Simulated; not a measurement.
# TiPd (Pm-3m): Grüneisen parameters, part 2 of 2

Aim: how the phonons of TiPd (Pm-3m) shift with volume, and the thermal expansion that follows.

DFT PBEsol, scalar-relativistic, plane waves, PAW; PAW set soft_1.

So far, highest frequency on the path or at a solved wavevector (cm⁻¹): step 2 (the dispersion) 246.

## (4) Phonons at the other volume, volume ratio 0.97

The phonons are repeated at this volume on the same k and q meshes.

Input file input.yaml:

```yaml
crystal:
  lattice:
    - [3.1002881682, 0.0, 0.0]
    - [0.0, 3.1002881682, 0.0]
    - [0.0, 0.0, 3.1002881682]
  atoms:
    - { symbol: Ti, position: [0.5, 0.5, 0.5] }
    - { symbol: Pd, position: [0.0, 0.0, 0.0] }
kpoints:
  mp_grid: { grid: [16, 16, 16] }
hamiltonian:
  xc: pbesol
  pseudopotentials: { kind: paw, paw: { folder: soft_1 }, xc_functional: pbe }
scf:
  occupations: { method: methfessel_paxton, width: 0.2 }
output:
  eigenvalues: true
phonons:
  method: dfpt
  qmesh: [4, 4, 4]
  temperatures: { t_max: 1000, t_step: 50 }
  qpath:
    path:
      - [[0.0, 0.0, 0.0], [0.0, 0.5, 0.0], [0.5, 0.5, 0.0], [0.0, 0.0, 0.0], [0.5, 0.5, 0.5], [0.0, 0.5, 0.0]]
      - [[0.5, 0.5, 0.5], [0.5, 0.5, 0.0]]
    npoints: 10
```

The run is started by

```sh
$ dft run input.yaml --threads 4 --pin off --max-ram 10240MiB --backend cpu --events-out ev --progress --plain --runs-dir out
```

Numbers of over 12 decimals in the logs are rounded to 6 here.

Log:

```text
[...]
Crystal: 2 atoms, lattice volume = 29.799 Å³
Basis set: ecut = 420 eV, 587 PW (Γ), exchange–correlation on 48×48×48 points (8 copies of the dense FFT grid, shifted against one another)
Bands: 19, of which v1, the nominal top of the filled ones, is band 15 counted from 1 (14 counted from 0)
Symmetry: 48 space group operations
k-points: 165 of 4096
[...]
SCF iter   1: F=—  HF=-9396.053536 eV  |F-HF|=—  |Δ(HF+E_count)|=         —  Δρ=6.24e-1  dr2=1.91e2  ethr=3.10e-3  ⟨swp⟩=5.0  Hψ=27078  notcnv=0
[...]
SCF iter  12: F=-9381.550037 eV  HF=-9381.550037 eV  |F-HF|=0.00e0  |Δ(HF+E_count)|=  5.46e-12  S|Δr|=    0.00e0  Δρ=1.61e-8  dr2=9.29e-14  ethr=1.00e-12  ⟨swp⟩=3.2  Hψ=12934  notcnv=0
SCF 1 converged in 12 iterations: F = -9381.550037 eV  dr2 = 9.29e-14
[...]
SCF iter   2: F=-9381.550037 eV  HF=-9381.550037 eV  |F-HF|=7.28e-12  |Δ(HF+E_count)|=   1.96e-9  S|Δr|=    0.00e0  Δρ=1.48e-7  dr2=7.38e-12  ethr=1.00e-12  ⟨swp⟩=1.6  Hψ=9751  notcnv=0
SCF 2 converged in 2 iterations: F = -9381.550037 eV  dr2 = 7.38e-12
[...]
NSCF: frozen V_eff on 165 k-points
[...]
SCF converged after 12 iterations
[...]
Free energy (F): -9381.550037 eV
[...]
Internal energy: -9381.548100 eV  (E = F + TS)
E sigma→0 (E₀):  -9381.549553 eV
Entropy (-TS):   -0.001937 eV (-0.968 meV/atom)
Fermi energy:    18.325848 eV
[...]
--- Band table (eV; the first three rows and the last of 165) ---
  k-point 0: bands = [... 11 lower, 15.0582, 15.0582, 15.0582, 18.8134, 18.8134, 20.6831, 20.6831, 20.6831, ... 4 higher]
  k-point 1: bands = [... 11 lower, 15.0448, 15.0448, 15.0732, 18.7638, 18.8315, 20.5703, 20.5703, 20.6581, ... 4 higher]
  k-point 2: bands = [... 11 lower, 15.0071, 15.0071, 15.1164, 18.6205, 18.8787, 20.2777, 20.2777, 20.5862, ... 4 higher]
  k-point 164: bands = [... 11 lower, 16.3283, 16.3283, 16.4248, 16.4248, 16.4248, 20.8895, 20.8895, 25.6102, ... 4 higher]
[...]
ASR residual: 1.406e-5 → 0.000e0 eV/Å²; symmetrization residual: 1.979e-6 eV/Å²
  ASR residual per site (eV/Å²): 5.02e-6 1.41e-5
  Γ frequencies (cm⁻¹): 0.00 0.00 0.00 190.42 190.42 190.42
--- Phonons (arbitrary-q DFPT): 10 irreducible q on the 4×4×4 mesh ---
[...]
interpolated dispersion: 62 rows × 6 modes
[...]
```

Wall time 11 min (4 threads of Arm Neoverse V1, shared host); peak memory 3.6 GiB.

This step gave:

* sum-rule residual before enforcement: 1.41e-5 eV/Å²
* lowest frequency on the path: -92.33 cm⁻¹
* highest frequency on the path or at a solved wavevector: 260.6 cm⁻¹
* highest optical mode at the zone centre (no LO-TO term): 190.4 cm⁻¹
* lowest optical zone-centre mode: 190.4 cm⁻¹
* lowest mode on the q mesh (acoustic modes at Γ apart): -89.47 cm⁻¹

Frequencies (cm⁻¹) solved at each irreducible wavevector; negative means imaginary. Frequencies by wavevector, by row:

| q in reciprocal lattice units | star | mode 1 | mode 2 | mode 3 | mode 4 | mode 5 | mode 6 |
| --- | --- | --- | --- | --- | --- | --- | --- |
| 0 0 0 | 1 | 0 | 0 | 0 | 190.4 | 190.4 | 190.4 |
| 0 0 0.25 | 6 | 58.8 | 58.8 | 78.5 | 184.4 | 184.4 | 194.3 |
| 0 0 -0.5 | 3 | 90.1 | 92.9 | 92.9 | 176.7 | 176.7 | 254.4 |
| 0 0.25 0.25 | 12 | -71.7 | 35.8 | 73.3 | 172.8 | 201.2 | 207.4 |
| 0 0.25 -0.5 | 12 | -67.7 | -46 | 81.7 | 170.9 | 215.3 | 260.6 |
| 0 -0.5 -0.5 | 3 | -88.9 | -88.9 | 56 | 170 | 256.2 | 256.2 |
| 0.25 0.25 0.25 | 8 | -89.5 | -16.9 | -16.9 | 196.3 | 196.3 | 206 |
| 0.25 0.25 -0.5 | 12 | -75.3 | -53.1 | 75.5 | 185.9 | 200.6 | 252.9 |
| 0.25 -0.5 -0.5 | 6 | -39.9 | -39.9 | 59.5 | 173.2 | 244 | 244 |
| -0.5 -0.5 -0.5 | 1 | 66.7 | 66.7 | 66.7 | 222.6 | 222.6 | 222.6 |

The highest optical mode at the zone centre (no LO-TO term) is 190.4 cm⁻¹, +15.2 cm⁻¹ against the base run.

## (5) Relaxing at another volume, volume ratio 1.03

The volume is scaled by 1.03 and held; symmetry leaves nothing to relax, so this is a single point. The modes can then be followed against volume.

input.yaml, the sections that differ from step 4:

```yaml
crystal:
  lattice:
    - [3.1629371315, 0.0, 0.0]
    - [0.0, 3.1629371315, 0.0]
    - [0.0, 0.0, 3.1629371315]
  atoms:
    - { symbol: Ti, position: [0.5, 0.5, 0.5] }
    - { symbol: Pd, position: [0.0, 0.0, 0.0] }
output:
  forces: true
  stress: true
  eigenvalues: true
# kpoints, hamiltonian, scf: as in step 4
# phonons: removed
```

Log:

```text
[...]
Crystal: 2 atoms, lattice volume = 31.643 Å³
Basis set: ecut = 420 eV, 619 PW (Γ), exchange–correlation on 48×48×48 points (8 copies of the dense FFT grid, shifted against one another)
Bands: 19, of which v1, the nominal top of the filled ones, is band 15 counted from 1 (14 counted from 0)
Symmetry: 48 space group operations
[...]
k-points: 165 of 4096
[...]
--- Band table (eV; the first three rows and the last of 165) ---
  k-point 0: bands = [... 11 lower, 13.9541, 13.9541, 13.9541, 17.4582, 17.4582, 19.1699, 19.1699, 19.1699]
  k-point 1: bands = [... 11 lower, 13.9415, 13.9415, 13.9677, 17.4147, 17.4743, 19.0695, 19.0695, 19.1478]
  k-point 2: bands = [... 11 lower, 13.9062, 13.9062, 14.0072, 17.2883, 17.5153, 18.8077, 18.8077, 19.0843]
  k-point 164: bands = [... 11 lower, 15.1106, 15.1106, 15.2731, 15.2731, 15.2731, 19.3661, 19.3661, 23.8399]
[key lines of the parts left out:]
SCF converged after 11 iterations
Free energy (F): -9381.551661 eV
Fermi energy:    17.006536 eV
P = ⅓ Tr σ = -4.7273 GPa (-47.273 kbar)
```

It took 2.1 s on 4 threads; peak memory 0.39 GiB.

This step gave:

| Property | Result |
| --- | --- |
| pressure | -4.727 GPa |
| volume per atom | 15.82 Å³ |

The run ends at a pressure of -4.73 GPa.

## (6) Phonons at the other volume, volume ratio 1.03

The phonons are repeated at this volume on the same k and q meshes.

Changes to input.yaml since step 5:

```diff
@@ -16,4 +16,11 @@
 output:
-  forces: true
-  stress: true
   eigenvalues: true
+phonons:
+  method: dfpt
+  qmesh: [4, 4, 4]
+  temperatures: { t_max: 1000, t_step: 50 }
+  qpath:
+    path:
+      - [[0.0, 0.0, 0.0], [0.0, 0.5, 0.0], [0.5, 0.5, 0.0], [0.0, 0.0, 0.0], [0.5, 0.5, 0.5], [0.0, 0.5, 0.0]]
+      - [[0.5, 0.5, 0.5], [0.5, 0.5, 0.0]]
+    npoints: 10
```

Log:

```text
[...]
Crystal: 2 atoms, lattice volume = 31.643 Å³
Basis set: ecut = 420 eV, 619 PW (Γ), exchange–correlation on 48×48×48 points (8 copies of the dense FFT grid, shifted against one another)
Bands: 19, of which v1, the nominal top of the filled ones, is band 15 counted from 1 (14 counted from 0)
Symmetry: 48 space group operations
k-points: 165 of 4096
[...]
k-point 164: bands = [... 11 lower, 15.1106, 15.1106, 15.2731, 15.2731, 15.2731, 19.3661, 19.3661, 23.8399, ... 4 higher]
[...]
ASR residual: 4.549e-5 → 0.000e0 eV/Å²; symmetrization residual: 8.180e-7 eV/Å²
  ASR residual per site (eV/Å²): 4.74e-7 4.55e-5
  Γ frequencies (cm⁻¹): 0.00 0.00 0.00 160.34 160.34 160.34
--- Phonons (arbitrary-q DFPT): 10 irreducible q on the 4×4×4 mesh ---
[...]
interpolated dispersion: 62 rows × 6 modes
[...]
[key lines of the parts left out:]
SCF converged after 12 iterations
Free energy (F): -9381.551661 eV
Fermi energy:    17.006537 eV
```

Run time: 11 min. Hardware: 4 threads; peak memory 3.8 GiB; 43 min of CPU time.

This step gave:

| Item | Value |
| --- | --- |
| sum-rule residual before enforcement | 4.55e-5 eV/Å² |
| lowest frequency on the path | -86.15 cm⁻¹ |
| highest frequency on the path or at a solved wavevector | 232.2 cm⁻¹ |
| highest optical mode at the zone centre (no LO-TO term) | 160.3 cm⁻¹ |
| lowest optical zone-centre mode | 160.3 cm⁻¹ |
| lowest mode on the q mesh (acoustic modes at Γ apart) | -84.09 cm⁻¹ |

The highest optical mode at the zone centre (no LO-TO term) is 160.3 cm⁻¹, -14.9 cm⁻¹ against the base run.

## (7) Grüneisen parameters

The Grüneisen parameter of a mode is minus the logarithmic change of its frequency with volume, −d ln ω / d ln V; weighted by heat capacity it gives the expansion.

This step gave:

```yaml
bulk_modulus: 171.6 GPa
```

Phonon branches along the path, in cm⁻¹:

| point | branch 1 | branch 2 | branch 3 | branch 4 | branch 5 | branch 6 |
| --- | --- | --- | --- | --- | --- | --- |
| Γ | 0 | 0 | 0 | 175 | 175 | 175 |
| X | 78 | 84 | 84 | 167 | 167 | 243 |
| M | -85 | -85 | 43 | 158 | 238 | 238 |
| Γ | 0 | 0 | 0 | 175 | 175 | 175 |
| R | 51 | 51 | 51 | 210 | 210 | 210 |
| X | 78 | 84 | 84 | 167 | 167 | 243 |
| jump to R | 51 | 51 | 51 | 210 | 210 | 210 |
| M | -85 | -85 | 43 | 158 | 238 | 238 |

The same for volume x 0.97:

| point | branch 1 | branch 2 | branch 3 | branch 4 | branch 5 | branch 6 |
| --- | --- | --- | --- | --- | --- | --- |
| Γ | 0 | 0 | 0 | 190 | 190 | 190 |
| X | 90 | 93 | 93 | 177 | 177 | 254 |
| M | -89 | -89 | 56 | 170 | 256 | 256 |
| Γ | 0 | 0 | 0 | 190 | 190 | 190 |
| R | 67 | 67 | 67 | 222 | 222 | 222 |
| X | 90 | 93 | 93 | 177 | 177 | 254 |
| R | 67 | 67 | 67 | 222 | 222 | 222 |
| M | -89 | -89 | 56 | 170 | 256 | 256 |

The same for volume x 1.03:

| point | branch 1 | branch 2 | branch 3 | branch 4 | branch 5 | branch 6 |
| --- | --- | --- | --- | --- | --- | --- |
| Γ | 0 | 0 | 0 | 160 | 160 | 160 |
| X | 66 | 76 | 76 | 157 | 157 | 231 |
| M | -81 | -81 | 26 | 147 | 221 | 221 |
| Γ | 0 | 0 | 0 | 160 | 160 | 160 |
| R | 31 | 31 | 31 | 198 | 198 | 198 |
| X | 66 | 76 | 76 | 157 | 157 | 231 |
| R | 31 | 31 | 31 | 198 | 198 | 198 |
| M | -81 | -81 | 26 | 147 | 221 | 221 |

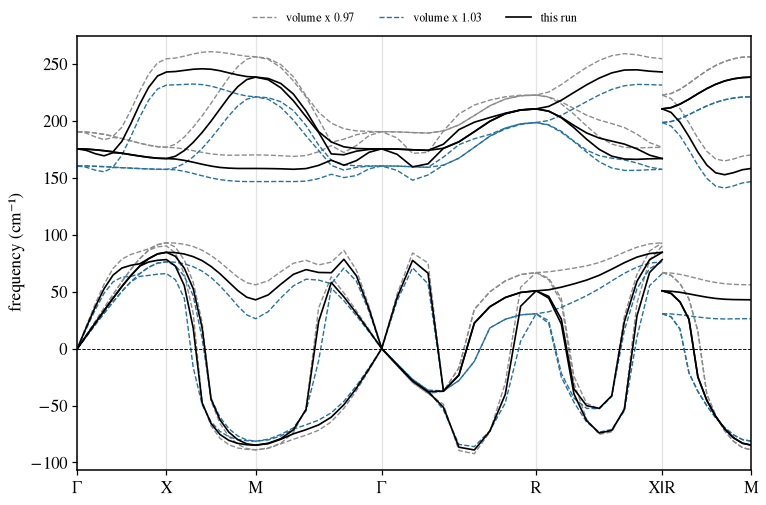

Phonon branches along the path; dashed: volume x 0.97 and volume x 1.03.

## (8) Outcome

```yaml
bulk_modulus: 172 GPa
```

No expansion is given, because modes are imaginary at one volume or more. The highest optical mode at Γ goes from 190 to 160 cm⁻¹ as the cell grows, a Grüneisen parameter of 2.86. Branches are matched by rank, so values near crossings are rough. With no gap, or one that is small against the smearing, the frequencies hang on the k mesh and the smearing, most of all near Kohn anomalies. The PAW files were made for PBE and serve the other functionals too. A phonon run warned that its eigensolver left some bands unconverged in a pass.

[Logs are printed without paths, hosts, clocks, repeated set-up lines and the standing remarks that a program may print on its own settings, such as how far it seeks lower states.]

[Hosts, paths, dates, database ids (printed as entryN), source tags and the programs' standing remarks are cut or masked in the printed files.]
